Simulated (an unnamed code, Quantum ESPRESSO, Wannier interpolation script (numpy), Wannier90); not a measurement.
**Fe4N: cost and accuracy of the Hall conductivities**

Aim: repeat the whole chain for Fe4N with tighter settings, and see what each step buys.

Main program and level: unnamed code; PBE, plane waves, spinors with spin–orbit coupling; Wannier interpolation.

### 1. The starting structure

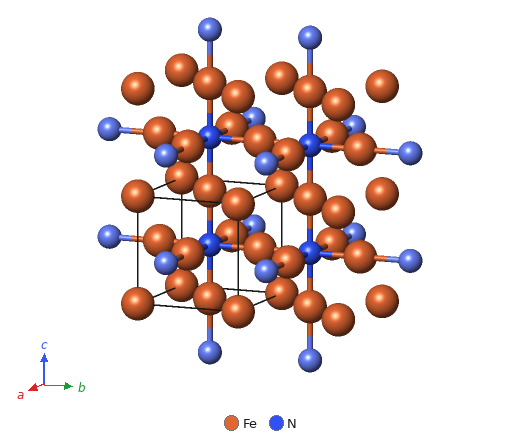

The cell as given, slightly off an axis (iron orange, nitrogen blue). 1×2×2 cells are drawn. Some periodic images of atoms are drawn too.

The cell is taken from the Materials Project. The cell comes from a database of computed structures and need not be a phase that has been made.

### 2. SCF on spinors, the unnamed code

Anomalous and spin Hall currents need spin–orbit coupling here, so the states are spinors from the start. The run fixes the density and the energy scale for the windows of the Wannier step. With the coupling on, the direction of the moments lowers the symmetry and decides which components may be finite. A path through the zone is solved too, as a test for the model.

Starting order: parallel moments, majority spin along (0.00, 0.00, 1.00).

input.yaml

```yaml
crystal:
  lattice:
    - [3.673673, 0.0, 0.0]
    - [0.0, 3.673673, 0.0]
    - [0.0, 0.0, 3.673673]
  atoms:
    - { symbol: Fe, position: [0.0, 0.5, 0.5], spin: 2.8, spin_axis: [0.0, 0.0, 1.0] }
    - { symbol: Fe, position: [0.5, 0.5, 0.0], spin: 2.8, spin_axis: [0.0, 0.0, 1.0] }
    - { symbol: Fe, position: [0.5, 0.0, 0.5], spin: 2.8, spin_axis: [0.0, 0.0, 1.0] }
    - { symbol: Fe, position: [0.0, 0.0, 0.0], spin: 2.8, spin_axis: [0.0, 0.0, 1.0] }
    - { symbol: "N", position: [0.5, 0.5, 0.5] }
kpoints:
  mp_grid: { grid: [5, 5, 5] }
  band_path:
    path:
      - [0.0, 0.0, 0.0]
      - [0.0, 0.5, 0.0]
      - [0.5, 0.5, 0.0]
      - [0.0, 0.0, 0.0]
      - [0.5, 0.5, 0.5]
      - [0.0, 0.5, 0.0]
    npoints: 15
scf:
  occupations: { method: fermi_dirac, width: 0.05 }
  n_extra_bands: 45
  max_iter: 120
hamiltonian:
  xc: pbe
  pseudopotentials: { kind: nc_fr }
magnetization:
  noncollinear: true
  spin_orbit: true
basis:
  ecutwfc: 860.0
output:
  write_bands: true
  eigenvalues: true
checkpoint:
  write: ck
```

On the command line:

```console
$ dft run input.yaml --threads 16 --pin off --max-ram 30720MiB --backend cpu --events-out ev --progress --plain --runs-dir out
```

Numbers of over 12 decimals in the logs are rounded to 6 here.

What it wrote:

```text
Warning: basis.ecutwfc = 860 eV is below the records' recommended 1224.512381 eV, and the density's cutoff is lower with it unless basis.ecutrho_ratio is high enough to keep the records' density cutoff: compare with a run at a higher cutoff
scf.n_extra_bands = 45 over 69 filled bands (N_el = 69.0): the run solves 114 bands
Engine: dft, aarch64-unknown-linux-gnu
Pseudopotentials: kind: nc_fr
[...]
k-point 0: bands = [... 65 lower, 18.4342, 18.4981, 18.5181, 18.5484, 19.2432, 19.2455, 20.8463, 20.8574, ... 41 higher]
  k-point 1: bands = [... 65 lower, 18.3830, 18.4405, 18.7250, 18.7768, 19.2825, 19.3422, 20.5443, 20.5743, ... 41 higher]
  k-point 2: bands = [... 65 lower, 18.4410, 18.4867, 18.9286, 19.1270, 19.1817, 19.2346, 19.6474, 19.7032, ... 41 higher]
  k-point 17: bands = [... 65 lower, 18.3865, 18.4035, 18.6497, 18.9060, 18.9202, 19.5009, 19.5077, 20.3692, ... 41 higher]
[key lines of the parts left out:]
SCF converged after 20 iterations
Magnetization: |M| = 9.0693 μB,  M = (-0.0000, +0.0000, +9.0693) μB
Free energy (F): -13918.478498 eV
Fermi energy:    19.148034 eV
```

Elapsed: 31 s, on 16 threads of Arm Neoverse V2, shared host; peak memory 3.5 GiB.

This step gave:

| Property | Result |
| --- | --- |
| Fermi energy | 19.15 eV |
| magnetization | 9.069 μB |

The run ends ferromagnetic, in the typed pattern.

The cutoff lies under the one recommended for these potentials, to save time; total energies need not be converged at it.

### 3. Wannier functions

The dense sums are done on a tight-binding model made from this coarse mesh. The frozen window covers the Fermi energy, where the model has to be best; the outer window reaches high to give the trial orbitals states to project on.

Trial orbitals: Fe 4s, Fe 4p, Fe 3d, N 2s and N 2p (80 spinor functions). The windows are counted from the Fermi energy of the run before: outer to 48.0 eV above it, frozen to 2.0 eV.

input.yaml, the sections that differ from step 2:

```yaml
kpoints:
  mp_grid: { grid: [5, 5, 5] }
checkpoint:
  read: ck
  post_process_only: true
output:
  wannier:
    kmesh: [3, 3, 3]
    projections:
      - { species: Fe, l: s, shell: 4 }
      - { species: Fe, l: p, shell: 4 }
      - { species: Fe, l: d, shell: 3 }
      - { species: "N", l: s, shell: 2 }
      - { species: "N", l: p, shell: 2 }
    seedname: w
    disentanglement: { window: [0.56, 67.15], frozen_window: [0.56, 21.15] }
# crystal, scf, hamiltonian, magnetization, basis: as in step 2
```

What it wrote:

```text
[...]
Fe: the file doesn't list 4p, so it is added from the neutral free atom
[...]
Crystal: 5 atoms, lattice volume = 49.579 Å³
Basis set: ecut = 860 eV, 2897 PW (Γ)
Bands: 114, of which v1, the nominal top of the filled ones, is band 69 counted from 1 (68 counted from 0)
Symmetry: 8 space group operations + 8 with time reversal
[...]
k-points: 18 of 125 (time reversal used)
[...]
--- Band table (eV; the first three rows and the last of 18) ---
  k-point 0: bands = [... 65 lower, 18.4342, 18.4981, 18.5181, 18.5484, 19.2432, 19.2455, 20.8463, 20.8574, ... 41 higher]
  k-point 1: bands = [... 65 lower, 18.3830, 18.4405, 18.7250, 18.7768, 19.2825, 19.3422, 20.5443, 20.5743, ... 41 higher]
  k-point 2: bands = [... 65 lower, 18.4410, 18.4867, 18.9286, 19.1270, 19.1817, 19.2346, 19.6474, 19.7032, ... 41 higher]
  k-point 17: bands = [... 65 lower, 18.3865, 18.4035, 18.6497, 18.9060, 18.9202, 19.5009, 19.5077, 20.3692, ... 41 higher]
[key lines of the parts left out:]
Magnetization: |M| = 9.0693 μB,  M = (-0.0000, +0.0000, +9.0693) μB
Free energy (F): -13918.478498 eV
Fermi energy:    19.148034 eV
```

It took 24 s on 16 threads; peak memory 2.5 GiB.

The run warns that some states missed the solver's threshold; the test on the path below shows whether that reached the model.

The run wrote the overlaps, projections and energies for the next step.

### 4. Interpolation on dense meshes

Now the model is summed over the zone. Several meshes show the convergence; the finer ones use the symmetry of the state to skip equivalent points.

A script picks the subspace from the projections, lowers the spread by a short descent, and takes spin and orbital operators from the orthonormalised projections. Pairs of states closer than 0.02 eV are damped in the spin and orbital sums (the key broadening serves the optics alone). Meshes are rounded to multiples of the Wannier mesh, and the results are averaged over the point group, which imposes its zeros and equalities. The tops of the windows are set anew from the energies on the Wannier mesh. The key l_leaves_out drops the listed p shells from the orbital operator. Vectors are given as (σ_yz, σ_zx, σ_xy). The axis is that of the majority spin, which the programs print as a positive magnetization (up less down electrons); the magnetic moment of electrons points against their spin, so papers that count along it give the other sign.

berry.in

```
seed = w
model = projections
fermi_energy = 19.14803
temperature = 300
threads = 16
electrons = 37
moments = -0.000 -0.000 2.009  -0.000 0.000 2.009  -0.000 0.000 2.009  0.000 0.000 2.837  0.000 -0.000 0.829
meshes = 27 27 27  57 57 57  87 87 87
reduce_mesh = true
outer_window = 0.56 67.09
frozen_window = 0.56 21.15
subspace_iterations = 15
spread_steps = 150
start = atomic
l_leaves_out = 5 6 7 8  # p shells of the metals
broadening = 0.1
plane = -0.5 -0.5 -0.0  1 0 0  0 1 0
plane_points = 61
node_window = 0.2
node_mesh = 10
tight_binding_limit = true
bands_file = bands.tsv
path = 0 0 0  0 0.5 0  0.5 0.5 0  0 0 0  0.5 0.5 0.5  0 0.5 0
check_window = 1.5
```

On the command line:

```console
$ python berry.py berry.in
```

What it wrote:

```text
Wannier interpolation of Berry-phase quantities

 bands 178, functions 80, k-points 27 (3 3 3), neighbours 6
 states in the outer window: 142 to 145; frozen: 45 to 47
 subspace: Omega_I = 41.3702 A^2 after 15 iterations; least singular value of the projections 7.70e-02; spread descent 150 steps; share on the trial orbitals 0.9864
 total spread 53.3176 A^2
   n      centre (A)                     spread (A^2)
   1   -0.0087    1.2341    1.8365     0.7938
   2    0.4722    1.8040    1.8132     0.8377
   3    2.4011    1.8562   -0.1431     0.7824
   4    1.8398    2.4691   -0.0123     0.8118
   5    2.4385    0.0270    1.8357     0.7924
   6    1.8061    0.4713    1.8382     0.8491
[...]
sums are averaged over 16 operations of the point group (8 with time reversal)
 Fermi level of the model for 37 electrons at 300 K: 19.1386 eV (-9 meV from the typed one)

 bands on the path within 1.5 eV of the Fermi level: miss against the run's own, r.m.s. 25.6 meV, largest 277 meV (2395 levels)
 model ready after 64 s

 anomalous Hall conductivity at the Fermi level (S/cm)
   mesh            T = 0: yz          zx          xy    |  T: yz          zx          xy       seconds   points summed
   27   27   27          0.0         0.0      -949.7  |         0.0         0.0     -1459.8      32.8     19683
   57   57   57          0.0         0.0     -1416.3  |         0.0         0.0     -1646.6      24.2     14850
   87   87   87          0.0         0.0     -1192.9  |         0.0         0.0     -1550.7      80.8     48600
 mesh 27 27 27: spin Hall z:xy x:yz y:zx      19.4    -106.1    -168.5; orbital    2080.8    2054.0    2141.4; Nernst   0.000   0.000   1.811
 mesh 57 57 57: spin Hall z:xy x:yz y:zx      15.2    -127.5    -143.1; orbital    2090.2    2042.4    2113.2; Nernst   0.000   0.000   3.091
 mesh 87 87 87: spin Hall z:xy x:yz y:zx       8.3    -117.3    -140.9; orbital    2108.1    2070.0    2129.4; Nernst   0.000   0.000   1.931
 without the off-diagonal position elements, mesh 57 57 57, at T:         0.0         0.0     -1651.7
 largest part removed by the averaging on the shifted mesh 27 27 27 (noise of model and mesh): ahc 253, shc 28, ohc 117

 at the Fermi level, T = 300 K: states below 37.000, density of states 6.926 /eV a cell
 anomalous Nernst conductivity yz zx xy (A/(m K)):     0.000     0.000     1.931
 plasma energies xx yy zz (eV):    4.342    4.342    4.372
 spin moment of the model (muB):    0.000    0.000    9.142
 orbital moment about the atoms (muB):   0.0000   0.0000   0.2609
 spin Hall conductivity ((hbar/e) S/cm); rows current, columns field
   x         0.0        0.0        0.0
             0.0        0.0     -117.3
             0.0      140.9        0.0
   y         0.0        0.0      117.3
             0.0        0.0        0.0
          -140.9        0.0        0.0
   z         0.0        8.3        0.0
            -8.3        0.0        0.0
             0.0        0.0        0.0
 orbital (atom-centred) Hall conductivity ((hbar/e) S/cm); rows current, columns field
   x         0.0        0.0        0.0
             0.0        0.0     2070.0
             0.0    -2129.4        0.0
   y         0.0        0.0    -2070.0
             0.0        0.0        0.0
          2129.4        0.0        0.0
   z         0.0     2108.1        0.0
         -2108.1        0.0        0.0
             0.0        0.0        0.0
[...]
curvature map on 61 x 61 points: largest |Omega| x y z (A^2)      168.1      135.5      121.3

 touching points of neighbouring bands within 0.2 eV: 40 found (42 s; the search isn't exhaustive)
    k (fractional)              lower band  E-EF (eV)  Chern number
   0.2212   0.0031  -0.0637       38       0.139 line or unresolved
  -0.2865  -0.0158   0.3159       38       0.023 line or unresolved
   0.3136   0.0032  -0.2801       38       0.008 line or unresolved
  -0.0050   0.3116  -0.2819       38       0.008 line or unresolved
   0.2578   0.4951   0.4850       38      -0.029 line or unresolved
  -0.3101  -0.3119  -0.0371       36      -0.061 line or unresolved
  -0.1716   0.1987   0.2136       36       0.055 line or unresolved
  -0.2983  -0.0006  -0.3633       36      -0.098 line or unresolved
  -0.1464  -0.4640   0.0024       38       0.141 line or unresolved
  -0.0003  -0.4817  -0.2582       36      -0.087 line or unresolved
  -0.4894  -0.0004  -0.2572       36      -0.085 line or unresolved
  -0.3830   0.2126  -0.3659       38       0.138 line or unresolved
  -0.0010  -0.2969  -0.3653       36      -0.098 line or unresolved
   0.2189  -0.3945  -0.3628       38       0.118 line or unresolved
   0.4981   0.2461   0.4866       38      -0.001 line or unresolved
  -0.1406   0.0376   0.1527       38       0.164 line or unresolved
   0.2394  -0.2483   0.2122       36       0.074 line or unresolved
  -0.2417   0.2458  -0.2138       36       0.074 line or unresolved
   0.2108   0.2825   0.2044       36       0.071 line or unresolved
  -0.0580   0.0952   0.1942       38       0.161 line or unresolved
  -0.2687  -0.2628   0.3865       38       0.071 line or unresolved
  -0.2850   0.2652   0.0026       38      -0.016 line or unresolved
   0.0912  -0.0351   0.1109       38       0.159 line or unresolved
   0.3121   0.3115   0.3216       36      -0.044 line or unresolved
  -0.3582  -0.3582   0.2041       38       0.176 line or unresolved
  -0.1901  -0.2583   0.2119       36       0.061 line or unresolved
  -0.4727  -0.1447  -0.0004       38       0.145 line or unresolved
   0.4908  -0.4945  -0.0803       37       0.137 line or unresolved
   0.2297  -0.2353  -0.1225       38       0.049 line or unresolved
   0.4068  -0.2783  -0.2745       38       0.008       +1
   0.0304  -0.0916   0.1472       38       0.151 line or unresolved
  -0.1687  -0.2837  -0.1004       37      -0.028 line or unresolved
  -0.3954  -0.3801  -0.0002       37       0.088 line or unresolved
  -0.2851  -0.4827  -0.4970       37      -0.093 line or unresolved
   0.2269   0.4989   0.2281       37       0.062       -1
  -0.3223   0.1349  -0.1433       38       0.103 line or unresolved
   0.1887  -0.0008   0.2756       37      -0.175       +1
   0.4993   0.2283   0.2274       37       0.063       -1
  -0.1893   0.0004  -0.2747       37      -0.174 line or unresolved
   0.0012   0.1932   0.2792       37      -0.163 line or unresolved

 done after 294 s
```

Elapsed: 4.9 min, on 16 threads; peak memory 0.95 GiB; 44 min of CPU time.

The model follows the run's bands within 1.5 eV of the Fermi energy to 26 meV r.m.s. and 277 meV at worst, inside the 50 and 400 meV that were set as limits.

On the meshes from coarse to fine the Hall conductivity along the spin axis at 300 K reads -1460, -1647 and -1551 S/cm. The last step changes it by about 6 %.

On the meshes from coarse to fine the spin Hall component z:xy at 300 K reads 19, 15 and 8 (hbar/e) S/cm. The value is small, and the last step changes it by about 7.

T = 300 K, mesh [87, 87, 87]. Table of anomalous Hall conductivity, xy by shift of the Fermi energy, zero at the neutral filling:

| shift of the Fermi energy (eV) | anomalous Hall conductivity, xy (S/cm) |
| --- | --- |
| -1.4 | -1090 |
| -1.2 | -95.2 |
| -1.0 | -432 |
| -0.8 | -686 |
| -0.6 | -188 |
| -0.4 | -222 |
| -0.2 | -1147 |
| 0.0 | -1551 |
| 0.2 | -861 |
| 0.4 | -456 |
| 0.6 | -770 |
| 0.8 | -685 |
| 1.0 | -117 |
| 1.2 | -446 |
| 1.4 | -369 |

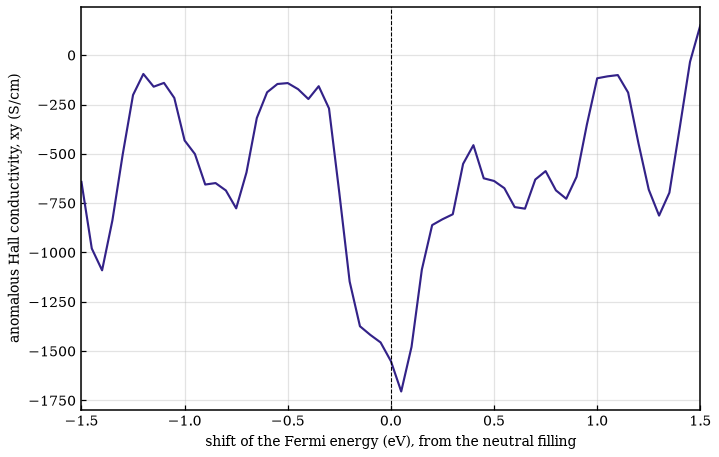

Anomalous Hall conductivity, xy, plotted against shift of the Fermi energy.

T = 300 K, mesh [87, 87, 87]. Table of spin Hall conductivity, z:xy by shift of the Fermi energy, zero at the neutral filling:

| shift of the Fermi energy (eV) | spin Hall conductivity, z:xy ((hbar/e) S/cm) |
| --- | --- |
| -1.4 | -363 |
| -1.2 | 21.8 |
| -1.0 | 348 |
| -0.8 | 66.8 |
| -0.6 | -98.8 |
| -0.4 | 16.6 |
| -0.2 | -244 |
| 0.0 | 8.30 |
| 0.2 | -197 |
| 0.4 | -81.2 |
| 0.6 | -104 |
| 0.8 | -232 |
| 1.0 | -55.1 |
| 1.2 | -55.1 |
| 1.4 | -14.2 |

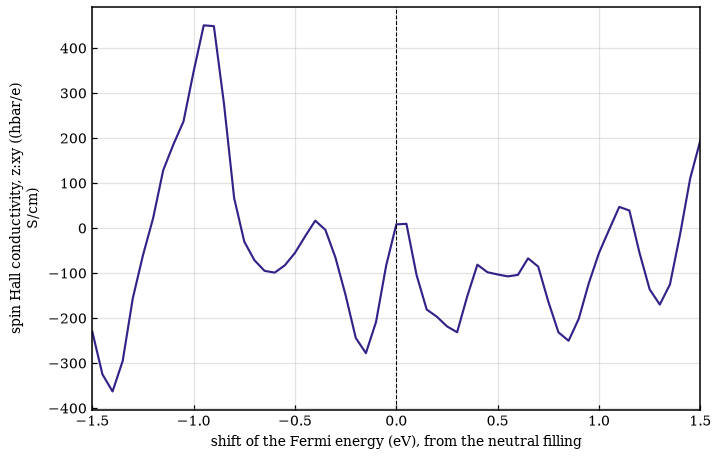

Spin Hall conductivity, z:xy against shift of the Fermi energy.

### 5. Self-consistent run, the unnamed code

The chain is run anew with the cutoff, the self-consistent mesh, the Wannier mesh and the top of the frozen window raised together, so their effects aren't told apart.

Starting order: parallel moments, majority spin along (0.00, 0.00, 1.00).

input.yaml, the sections that differ from step 3:

```yaml
kpoints:
  mp_grid: { grid: [6, 6, 6] }
  band_path:
    path:
      - [0.0, 0.0, 0.0]
      - [0.0, 0.5, 0.0]
      - [0.5, 0.5, 0.0]
      - [0.0, 0.0, 0.0]
      - [0.5, 0.5, 0.5]
      - [0.0, 0.5, 0.0]
    npoints: 15
basis:
  ecutwfc: 980.0
output:
  write_bands: true
  eigenvalues: true
checkpoint:
  write: ck
# crystal, scf, hamiltonian, magnetization: as in step 3
```

On the command line:

```console
$ dft run input.yaml --threads 16 --pin off --max-ram 30720MiB --backend cpu --events-out ev --progress --plain --runs-dir out
```

What it wrote:

```text
[...]
Crystal: 5 atoms, lattice volume = 49.579 Å³
Basis set: ecut = 980 eV, 3407 PW (Γ)
Bands: 114, of which v1, the nominal top of the filled ones, is band 69 counted from 1 (68 counted from 0)
Symmetry: 8 space group operations + 8 with time reversal
[...]
k-points: 40 of 216 (time reversal used)
[...]
k-point 0: bands = [... 65 lower, 18.4841, 18.5404, 18.5605, 18.5908, 19.2763, 19.2785, 20.9062, 20.9202, ... 41 higher]
  k-point 1: bands = [... 65 lower, 18.3764, 18.4663, 18.6709, 18.7225, 19.2921, 19.3774, 20.7421, 20.7515, ... 41 higher]
  k-point 2: bands = [... 65 lower, 18.4010, 18.4556, 18.9946, 19.0492, 19.0771, 19.2825, 19.9042, 19.9542, ... 41 higher]
  k-point 39: bands = [... 65 lower, 18.3736, 18.3760, 18.4764, 18.4877, 18.5186, 18.8534, 18.8580, 20.6103, ... 41 higher]
[key lines of the parts left out:]
SCF converged after 15 iterations
Magnetization: |M| = 9.2901 μB,  M = (-0.0000, -0.0000, +9.2901) μB
Free energy (F): -13922.382387 eV
Fermi energy:    19.103819 eV
```

Wall time 46 s (16 threads); peak memory 4 GiB.

Read from the output:

```yaml
fermi_energy: 19.10 eV
magnetization: 9.290 μB
```

The run ends ferromagnetic, in the typed pattern.

Against the run before, the free energy moves by -781 meV an atom.

### 6. The Wannier set

The Wannier step is made anew for this run.

Trial orbitals: Fe 4s, Fe 4p, Fe 3d, N 2s and N 2p (80 spinor functions). The windows are counted from the Fermi energy of the run before: outer to 48.0 eV above it, frozen to 3.0 eV.

input.yaml, the sections that differ from step 5:

```yaml
kpoints:
  mp_grid: { grid: [6, 6, 6] }
checkpoint:
  read: ck
  post_process_only: true
output:
  wannier:
    kmesh: [4, 4, 4]
    projections:
      - { species: Fe, l: s, shell: 4 }
      - { species: Fe, l: p, shell: 4 }
      - { species: Fe, l: d, shell: 3 }
      - { species: "N", l: s, shell: 2 }
      - { species: "N", l: p, shell: 2 }
    seedname: w
    disentanglement:
      window: [0.55, 67.1]
      frozen_window: [0.55, 22.1]
      conv_tol: 1.0e-07
      mix: 1.0
    minimise: true
    conv_tol: 1.0e-05
    max_iter: 1500
    write_tb: true
    ahc: { kmesh: [12, 12, 12], sigma_tolerance_s_per_cm: 50.0 }
# crystal, scf, hamiltonian, magnetization, basis: as in step 5
```

What it wrote:

```text
[...]
Fe: the file doesn't list 4p, so it is added from the neutral free atom
[...]
Crystal: 5 atoms, lattice volume = 49.579 Å³
Basis set: ecut = 980 eV, 3407 PW (Γ)
Bands: 114, of which v1, the nominal top of the filled ones, is band 69 counted from 1 (68 counted from 0)
Symmetry: 8 space group operations + 8 with time reversal
[...]
k-points: 40 of 216 (time reversal used)
[...]
WARN: <dir> 4460 periodic images of 4268 elements of H(R) lie 4.88e-4 to 1.95e-3 Å beyond their element's nearest image, near the 9.77e-4 Å window within which an element is shared among its images; whether they share it moves the interpolated H(k) by 7.1e-2 eV (Frobenius norm, root mean square over the Brillouin zone); at the model's own mesh points H(k) does not change
[key lines of the parts left out:]
Magnetization: |M| = 9.2901 μB,  M = (-0.0000, +0.0000, +9.2901) μB
Free energy (F): -13922.382387 eV
Fermi energy:    19.103819 eV
```

Run time: 3.2 min. Hardware: 16 threads; peak memory 5 GiB; 43 min of CPU time.

This step gave:

```yaml
gauge_invariant_spread: 43.01 Å²
total_spread: 54.84 Å²
line_searches_of_the_spread: 75
subspace_iterations: 65
mean_miss_of_frozen_states_between_mesh_points: 0.002336 eV
```

The run warns that some states missed the solver's threshold; the test on the path below shows whether that reached the model.

(Part 1 of 3 ends here.)

[Logs and program files are shortened in this print: banners, set-up blocks, solver, clock and traceback lines can be left out without a mark of their own.]

[Logs are printed without paths, hosts, clocks, repeated set-up lines and the standing remarks that a program may print on its own settings, such as how far it seeks lower states.]

[Hosts, paths, dates, database ids (printed as entryN), source tags and the programs' standing remarks are cut or masked in the printed files.]

[Where a cell is said to come from a database of computed structures, the database is the Materials Project.]

[Lattice constants of own cells that a recipe calls measured were typed without a cited source.]

[This study's Quantum ESPRESSO runs used version 7.5.]
